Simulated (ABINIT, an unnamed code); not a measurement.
# TlCl (Fm-3m): G0W0 on several meshes in ABINIT

Wanted: mesh dependence and cost of G0W0 for TlCl (Fm-3m).

Calculated with ABINIT 10.8.3; LDA and many-body steps on it, plane waves.

### Step 1. The structure

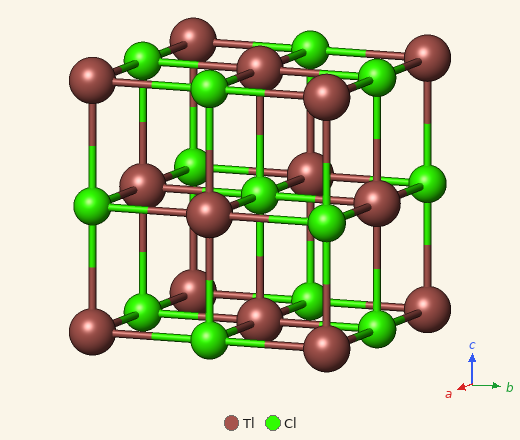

The starting structure, seen slightly off an axis (thallium brown, chlorine green). This picture shows the conventional cell, with its axes. Some periodic images of atoms are drawn too.

The cell and positions are those that the Materials Project relaxed with its own functionals (PBE, PBE+U or r2SCAN), kept fixed. This is not the form that TlCl usually takes at ambient conditions. Spin-orbit coupling is left out unless a step names it.

### Step 2. Empty states on the mesh, 4×4×4 mesh, 217 bands

This step: ABINIT 10.8.3; DFT, LDA, plane waves, norm-conserving pseudopotentials.

The sums over transitions need many empty states on a uniform mesh; this step solves for them.

The input, run.abi:

```
acell 3*1.0 Angstrom
rprim 
  0.000000000000 3.219550764400 3.219550764400
  3.219550764400 0.000000000000 3.219550764400
  3.219550764400 3.219550764400 0.000000000000
ntypat 2
znucl 81 17
natom 2
typat 1 2
xred 
  0.000000000000 0.000000000000 0.000000000000
  0.500000000000 0.500000000000 0.500000000000
pp_dirpath "pseudos"
pseudos "Tl.upf, Cl.upf"
ecut 27
ngkpt 4 4 4
nshiftk 1
shiftk 0 0 0
kptopt 1
chksymbreak 0
irdden 1
istwfk *1
nband 217
prtvol 0
optdriver 6
gwr_task "HDIAGO"
paral_kgb 0
occopt 1
indata_prefix "in"
outdata_prefix "out"
tmpdata_prefix "tmp"
```

Launch:

```console
$ OMP_NUM_THREADS=1 mpirun -n 4 abinit run.abi > log
```

The log of the run:

```text
.Version 10.8.3 of ABINIT. v10.8.2 released Aug 2026.

 Symmetries : space group Fm -3 m (#225); Bravais cF (face-center cubic)
[... echo of the input left out ...]
== DATASET  1 ==================================================================
-   mpi_nproc: 4, omp_nthreads: 1 (-1 if OMP is not activated)

--- !DatasetInfo
iteration_state: {dtset: 1, }
dimensions: {natom: 2, nkpt: 8, mband: 217, nsppol: 1, nspinor: 1, nspden: 1, mpw: 3042, }
cutoff_energies: {ecut:  27.0, pawecutdg:  -1.0, }
[...]
Direct band gap semiconductor
 Fundamental gap:     2.175 (eV)
   VBM:     0.742 (eV) at k: [ 5.0000E-01,  0.0000E+00,  0.0000E+00]
   CBM:     2.917 (eV) at k: [ 5.0000E-01,  0.0000E+00,  0.0000E+00]
 Direct gap:         2.175 (eV) at k: [ 5.0000E-01,  0.0000E+00,  0.0000E+00]

== END DATASET(S) ==============================================================
================================================================================

 -outvars: echo values of variables after computation  --------
           etotal      0.0000000000E+00
            nband         217
             nkpt           8
          spgroup         225
 [... the other variables as echoed above ...]

 Calculation completed.
```

The job ended after 84 s (4 MPI ranks of Arm Neoverse N1, shared host; peak memory 2.2 GiB).

Numbers from this step:

```
gap                                                           : 2.175 eV
k of the valence top                                          : 0.5, 0, 0
k of the conduction bottom                                    : 0.5, 0, 0
least direct gap                                              : 2.175 eV
k points computed                                             : 8
lowest point of the top converged band, above the valence top : 112.7989 eV
```

On this mesh the gap is 2.175 eV.

The density comes from a self-consistent run that is not shown.

### Step 3. Screening, 4×4×4 mesh, 91 bands, screening to 141.5 eV

The RPA dielectric matrix is built and inverted for each q.

This step: RPA screening on LDA, plane waves, norm-conserving pseudopotentials.

Changes to run.abi since step 2:

```diff
@@ -20,10 +20,11 @@
 chksymbreak 0
-irdden 1
 istwfk *1
-nband 217
-prtvol 0
-optdriver 6
-gwr_task "HDIAGO"
-paral_kgb 0
 occopt 1
+irdwfk 1
+optdriver 3
+nband 91
+ecuteps 5.2
+inclvkb 2
+awtr 1
+symchi 1
 indata_prefix "in"
```

The log of the run:

```text
.Version 10.8.3 of ABINIT. v10.8.2 released Aug 2026.

 Symmetries : space group Fm -3 m (#225); Bravais cF (face-center cubic)
[... echo of the input left out ...]
== DATASET  1 ==================================================================
-   mpi_nproc: 4, omp_nthreads: 1 (-1 if OMP is not activated)

--- !DatasetInfo
iteration_state: {dtset: 1, }
dimensions: {natom: 2, nkpt: 8, mband: 91, nsppol: 1, nspinor: 1, nspden: 1, mpw: 3042, }
cutoff_energies: {ecut:  27.0, pawecutdg:  -1.0, }
electrons: {nelect:   2.00000000E+01, charge:   0.00000000E+00, occopt:   1.00000000E+00, tsmear:   1.00000000E-02, }

 SCREENING: Calculation of the susceptibility and dielectric matrices

 Based on a program developped by R.W. Godby, V. Olevano, G. Onida, and L. Reining.
 Incorporated in ABINIT by V. Olevano, G.-M. Rignanese, and M. Torrent.
.Using double precision arithmetic ; gwpc =  8

[... cell and pseudopotentials left out ...]
--------------------------------------------------------------------------------

 ==== K-mesh for the wavefunctions ====
 Number of points in the irreducible wedge :     8
[... list of points left out ...]
 Together with 48 symmetry operations and time-reversal symmetry
 yields    64 points in the full Brillouin Zone.

 ==== Q-mesh for the screening function ====
 Number of points in the irreducible wedge :     8
[... list of points left out ...]
 Together with 48 symmetry operations and time-reversal symmetry
 yields    64 points in the full Brillouin Zone.

 setmesh: FFT mesh size selected  =    30x   30x   30
          total number of points  =        27000

 vcoul_init : cutoff-mode = AUXILIARY_FUNCTION
 q-points for optical limit:   1
     1)      0.000010    0.000020    0.000030

- screening: taking advantage of time-reversal symmetry
- Maximum band index for partially occupied states nbvw = 10
- Remaining bands to be divided among processors   nbcw = 81
- Number of bands treated by each node ~20

 Number of electrons calculated from density =   20.0000; Expected =   20.0000
 average of density, n =  0.044404
 r_s =    1.7519
 omega_plasma =   20.3266 [eV]

 calculating chi0 at frequencies [eV] :
  1    0.000000E+00    0.000000E+00
  2    0.000000E+00    2.032658E+01

--------------------------------------------------------------------------------
  q-point number  1        q = ( 0.000000, 0.000000, 0.000000) [r.l.u.]
--------------------------------------------------------------------------------
[... chi0 elements left out ...]
 For q-point:  0.000010 0.000020 0.000030
  dielectric constant =   4.5159
  dielectric constant without local fields =   5.5423

  Average fulfillment of the sum rule on Im[epsilon] for q-point    1 :     79.62  [%]
[... wings left out ...]
  q-point number  2        q = ( 0.250000, 0.000000, 0.000000) [r.l.u.]
--------------------------------------------------------------------------------
[... chi0 elements left out ...]
  Average fulfillment of the sum rule on Im[epsilon] for q-point    2 :    107.48  [%]

 [... 6 further q-points ...]
```

Elapsed: 57 s, on 4 MPI ranks; peak memory 0.8 GiB.

This step gave:

```
ε∞ with local fields, on this mesh, along the program's q direction : 4.516
the same without local fields                                       : 5.542
plasma frequency                                                    : 20.33 eV
plane waves in the screening matrix                                 : 259
```

Local fields lower ε∞ by 19 %.

### Step 4. 4×4×4

The self-energy is evaluated for the states that the input lists, and the levels follow from it, in one-shot runs by the linearised quasiparticle equation.

This step: G0W0 on LDA, plane waves, norm-conserving pseudopotentials.

Changes to run.abi since step 3:

```diff
@@ -23,8 +23,17 @@
 irdwfk 1
-optdriver 3
+optdriver 4
 nband 91
+gwcalctyp 0
+ecutsigx 27
+symsigma 1
+nkptgw 2
+kptgw 
+  0.5000000000 0.0000000000 0.0000000000
+  0.0000000000 0.0000000000 0.0000000000
+bdgw 
+  8 13
+  8 13
 ecuteps 5.2
-inclvkb 2
-awtr 1
-symchi 1
+irdscr 1
+ppmodel 1
 indata_prefix "in"
```

The log of the run:

```text
.Version 10.8.3 of ABINIT. v10.8.2 released Aug 2026.

 Symmetries : space group Fm -3 m (#225); Bravais cF (face-center cubic)
[... echo of the input left out ...]
== DATASET  1 ==================================================================
-   mpi_nproc: 4, omp_nthreads: 1 (-1 if OMP is not activated)

--- !DatasetInfo
iteration_state: {dtset: 1, }
dimensions: {natom: 2, nkpt: 8, mband: 91, nsppol: 1, nspinor: 1, nspden: 1, mpw: 3042, }
cutoff_energies: {ecut:  27.0, pawecutdg:  -1.0, }
electrons: {nelect:   2.00000000E+01, charge:   0.00000000E+00, occopt:   1.00000000E+00, tsmear:   1.00000000E-02, }

 SIGMA: Calculation of the GW corrections

 Based on a program developped by R.W. Godby, V. Olevano, G. Onida, and L. Reining.
 Incorporated in ABINIT by V. Olevano, G.-M. Rignanese, and M. Torrent.
.Using double precision arithmetic ; gwpc =  8

[... cell and pseudopotentials left out ...]
--------------------------------------------------------------------------------

 ==== K-mesh for the wavefunctions ====
 Number of points in the irreducible wedge :     8
[... list of points left out ...]
 Together with 48 symmetry operations and time-reversal symmetry
 yields    64 points in the full Brillouin Zone.

 ==== Q-mesh for screening function ====
 Number of points in the irreducible wedge :     8
[... list of points left out ...]
 Together with 48 symmetry operations and time-reversal symmetry
 yields    64 points in the full Brillouin Zone.

 vcoul_init : cutoff-mode = AUXILIARY_FUNCTION
 q-points for optical limit:   1
     1)      0.000010    0.000020    0.000030
 setmesh: FFT mesh size selected  =    45x   45x   45
          total number of points  =        91125

 Number of electrons calculated from density =   20.0000; Expected =   20.0000
 average of density, n =  0.044404
 r_s =    1.7519
 omega_plasma =   20.3266 [eV]

 === KS Band Gaps ===
  >>>> For spin  1
   Minimum direct gap =   2.1755 [eV], located at k-point      :   0.5000  0.0000  0.0000
   Fundamental gap    =   2.1755 [eV], Top of valence bands at :   0.5000  0.0000  0.0000
                                       Bottom of conduction at :   0.5000  0.0000  0.0000
 SIGMA fundamental parameters:
 PLASMON POLE MODEL  1
 number of plane-waves for SigmaX                 2975
 number of plane-waves for SigmaC and W            259
 number of plane-waves for wavefunctions          2975
 number of bands                                    91
 number of independent spin polarizations            1
 number of spinorial components                      1
 number of k-points in IBZ                           8
 number of q-points in IBZ                           8
 number of symmetry operations                      48
 number of k-points in BZ                           64
 number of q-points in BZ                           64
 number of frequencies for dSigma/dE                 9
 frequency step for dSigma/dE [eV]                0.25
 number of omega for Sigma on real axis              0
 max omega for Sigma on real axis  [eV]           0.00
 zcut for avoiding poles [eV]                     0.10

 EPSILON^-1 parameters (SCR file):
 dimension of the eps^-1 matrix on file            259
 dimension of the eps^-1 matrix used               259
 number of plane-waves for wavefunctions          2975
 number of bands                                    91
 number of q-points in IBZ                           8
 number of frequencies                               2
 number of real frequencies                          1
 number of imag frequencies                          1

 matrix elements of self-energy operator (all in [eV])

 Perturbative Calculation

--- !SelfEnergy_ee
iteration_state: {dtset: 1, }
kpoint     : [   0.500,    0.000,    0.000, ]
spin       : 1
KS_gap     :    2.175
QP_gap     :    3.798
Delta_QP_KS:    1.622
data: !SigmaeeData |
     Band     E0 <VxcDFT>   SigX SigC(E0)      Z dSigC/dE  Sig(E)    E-E0       E
        8  -0.881 -13.991 -18.257   2.957   0.769  -0.300 -14.998  -1.008  -1.888
        9  -0.881 -13.991 -18.257   2.957   0.769  -0.300 -14.998  -1.008  -1.888
       10   0.742 -14.388 -17.213   1.525   0.789  -0.267 -15.414  -1.026  -0.285
       11   2.917  -8.435  -5.073  -2.644   0.831  -0.204  -7.839   0.596   3.513
       12   5.337  -9.489  -5.756  -2.769   0.825  -0.212  -8.694   0.795   6.132
       13   5.337  -9.489  -5.756  -2.769   0.825  -0.212  -8.694   0.795   6.132

--- !SelfEnergy_ee
iteration_state: {dtset: 1, }
kpoint     : [   0.000,    0.000,    0.000, ]
spin       : 1
KS_gap     :    8.549
QP_gap     :   10.493
Delta_QP_KS:    1.944
data: !SigmaeeData |
     Band     E0 <VxcDFT>   SigX SigC(E0)      Z dSigC/dE  Sig(E)    E-E0       E
[...]
11   7.496 -10.428  -6.253  -3.119   0.806  -0.240  -9.576   0.852   8.348
       12   7.496 -10.428  -6.253  -3.119   0.806  -0.240  -9.576   0.852   8.348
       13   7.496 -10.428  -6.253  -3.119   0.806  -0.240  -9.576   0.852   8.348

== END DATASET(S) ==============================================================
================================================================================

 -outvars: echo values of variables after computation  --------
           etotal      0.0000000000E+00
            nband          91
             nkpt           8
          spgroup         225
 [... the other variables as echoed above ...]

 Calculation completed.
```

Run time: 23 s. Hardware: 4 MPI ranks; peak memory 0.85 GiB; 90 s of CPU time.

Numbers from this step:

```yaml
g0w0_gap_on_the_points_computed: 3.798 eV
starting_gap_on_the_mesh: 2.175 eV
k_of_the_valence_top: 0.5, 0, 0
k_of_the_conduction_bottom: 0.5, 0, 0
z_at_the_valence_top: 0.789
z_at_the_conduction_bottom: 0.831
least_direct_g0w0_gap_on_the_computed_points: 3.798 eV
```

The gap on the mesh goes from 2.18 eV to 3.80 eV, a correction of +1.62 eV.

### Step 5. Empty states on the mesh, 6×6×6 mesh, 99 bands

This step: DFT, LDA, plane waves, norm-conserving pseudopotentials.

Changes to run.abi since step 4:

```diff
@@ -15,3 +15,3 @@
 ecut 27
-ngkpt 4 4 4
+ngkpt 6 6 6
 nshiftk 1
@@ -20,20 +20,10 @@
 chksymbreak 0
+irdden 1
 istwfk *1
+nband 99
+prtvol 0
+optdriver 6
+gwr_task "HDIAGO"
+paral_kgb 0
 occopt 1
-irdwfk 1
-optdriver 4
-nband 91
-gwcalctyp 0
-ecutsigx 27
-symsigma 1
-nkptgw 2
-kptgw 
-  0.5000000000 0.0000000000 0.0000000000
-  0.0000000000 0.0000000000 0.0000000000
-bdgw 
-  8 13
-  8 13
-ecuteps 5.2
-irdscr 1
-ppmodel 1
 indata_prefix "in"
```

The log of the run:

```text
[banner, memory and clock lines left out]
.Version 10.8.3 of ABINIT. v10.8.2 released Aug 2026.

 Symmetries : space group Fm -3 m (#225); Bravais cF (face-center cubic)
[... echo of the input left out ...]
== DATASET  1 ==================================================================
-   mpi_nproc: 4, omp_nthreads: 1 (-1 if OMP is not activated)

--- !DatasetInfo
iteration_state: {dtset: 1, }
dimensions: {natom: 2, nkpt: 16, mband: 99, nsppol: 1, nspinor: 1, nspden: 1, mpw: 3042, }
cutoff_energies: {ecut:  27.0, pawecutdg:  -1.0, }
[...]
Integrated=    2.0000E+01

 === KS gaps after direct diagonalization ===
 Direct band gap semiconductor
 Fundamental gap:     2.175 (eV)
   VBM:     0.742 (eV) at k: [ 5.0000E-01,  0.0000E+00,  0.0000E+00]
   CBM:     2.917 (eV) at k: [ 5.0000E-01,  0.0000E+00,  0.0000E+00]
 Direct gap:         2.175 (eV) at k: [ 5.0000E-01,  0.0000E+00,  0.0000E+00]

== END DATASET(S) ==============================================================

 -outvars: echo values of variables after computation  --------
           etotal      0.0000000000E+00
            nband          99
             nkpt          16
          spgroup         225
 [... the other variables as echoed above ...]

 Calculation completed.
```

It took 2.7 min on 4 MPI ranks; peak memory 2.2 GiB.

Numbers from this step:

```yaml
gap: 2.175 eV
k_of_the_valence_top: 0.5, 0, 0
k_of_the_conduction_bottom: 0.5, 0, 0
least_direct_gap: 2.175 eV
k_points_computed: 16
lowest_point_of_the_top_converged_band_above_the_valence_top: 60.2524 eV
```

On this mesh the gap is 2.175 eV.

### Step 6. Screening, 6×6×6 mesh, 91 bands, screening to 141.5 eV

This step: RPA screening on LDA, plane waves, norm-conserving pseudopotentials.

Changes to run.abi since step 5:

```diff
@@ -20,10 +20,11 @@
 chksymbreak 0
-irdden 1
 istwfk *1
-nband 99
-prtvol 0
-optdriver 6
-gwr_task "HDIAGO"
-paral_kgb 0
 occopt 1
+irdwfk 1
+optdriver 3
+nband 91
+ecuteps 5.2
+inclvkb 2
+awtr 1
+symchi 1
 indata_prefix "in"
```

The log of the run:

```text
.Version 10.8.3 of ABINIT. v10.8.2 released Aug 2026.

 Symmetries : space group Fm -3 m (#225); Bravais cF (face-center cubic)
[... echo of the input left out ...]
== DATASET  1 ==================================================================
-   mpi_nproc: 4, omp_nthreads: 1 (-1 if OMP is not activated)

--- !DatasetInfo
iteration_state: {dtset: 1, }
dimensions: {natom: 2, nkpt: 16, mband: 91, nsppol: 1, nspinor: 1, nspden: 1, mpw: 3042, }
cutoff_energies: {ecut:  27.0, pawecutdg:  -1.0, }
electrons: {nelect:   2.00000000E+01, charge:   0.00000000E+00, occopt:   1.00000000E+00, tsmear:   1.00000000E-02, }

 SCREENING: Calculation of the susceptibility and dielectric matrices

 Based on a program developped by R.W. Godby, V. Olevano, G. Onida, and L. Reining.
 Incorporated in ABINIT by V. Olevano, G.-M. Rignanese, and M. Torrent.
.Using double precision arithmetic ; gwpc =  8

[... cell and pseudopotentials left out ...]
--------------------------------------------------------------------------------

 ==== K-mesh for the wavefunctions ====
 Number of points in the irreducible wedge :    16
[... list of points left out ...]
 Together with 48 symmetry operations and time-reversal symmetry
 yields   216 points in the full Brillouin Zone.

 ==== Q-mesh for the screening function ====
 Number of points in the irreducible wedge :    16
[... list of points left out ...]
 Together with 48 symmetry operations and time-reversal symmetry
 yields   216 points in the full Brillouin Zone.

 setmesh: FFT mesh size selected  =    30x   30x   30
          total number of points  =        27000

 vcoul_init : cutoff-mode = AUXILIARY_FUNCTION
 q-points for optical limit:   1
     1)      0.000010    0.000020    0.000030

- screening: taking advantage of time-reversal symmetry
- Maximum band index for partially occupied states nbvw = 10
- Remaining bands to be divided among processors   nbcw = 81
- Number of bands treated by each node ~20

 Number of electrons calculated from density =   20.0000; Expected =   20.0000
 average of density, n =  0.044404
 r_s =    1.7519
 omega_plasma =   20.3266 [eV]

 calculating chi0 at frequencies [eV] :
  1    0.000000E+00    0.000000E+00
  2    0.000000E+00    2.032658E+01

--------------------------------------------------------------------------------
  q-point number  1        q = ( 0.000000, 0.000000, 0.000000) [r.l.u.]
--------------------------------------------------------------------------------
[... chi0 elements left out ...]
 For q-point:  0.000010 0.000020 0.000030
  dielectric constant =   4.2594
  dielectric constant without local fields =   5.2642

  Average fulfillment of the sum rule on Im[epsilon] for q-point    1 :     79.70  [%]
[... wings left out ...]
  q-point number  2        q = ( 0.166667, 0.000000, 0.000000) [r.l.u.]
--------------------------------------------------------------------------------
[... chi0 elements left out ...]
  Average fulfillment of the sum rule on Im[epsilon] for q-point    2 :    115.27  [%]

 [... 14 further q-points ...]
```

It took 6.6 min on 4 MPI ranks; peak memory 1.3 GiB; 26 min of CPU time.

Numbers from this step:

- ε∞ with local fields, on this mesh, along the program's q direction: 4.259
- the same without local fields: 5.264
- plasma frequency: 20.33 eV
- plane waves in the screening matrix: 259

(Part 1 of 2 ends here.)

[Paths, hosts, dates, memory and timing lines, banners, echoed tables and standing remarks are left out of the program output.]

[Logs are printed without paths, hosts, clocks, repeated set-up lines and the standing remarks that a program may print on its own settings, such as how far it seeks lower states.]

[Runs of the session that timed out or met a known fault of the program may be left out.]

[Hosts, paths, dates, database ids (printed as entryN), source tags and the programs' standing remarks are cut or masked in the printed files.]

[G0W0 gaps are taken among the corrected bands and points alone; a level outside them can change the order at an edge.]

[Where the unnamed code stands beside ABINIT at settings called matched, ABINIT's density can come from a denser mesh and the files from another edition; pairs whose starting gaps differed by over 0.03 eV were left out, so agreement reads better than it is.]
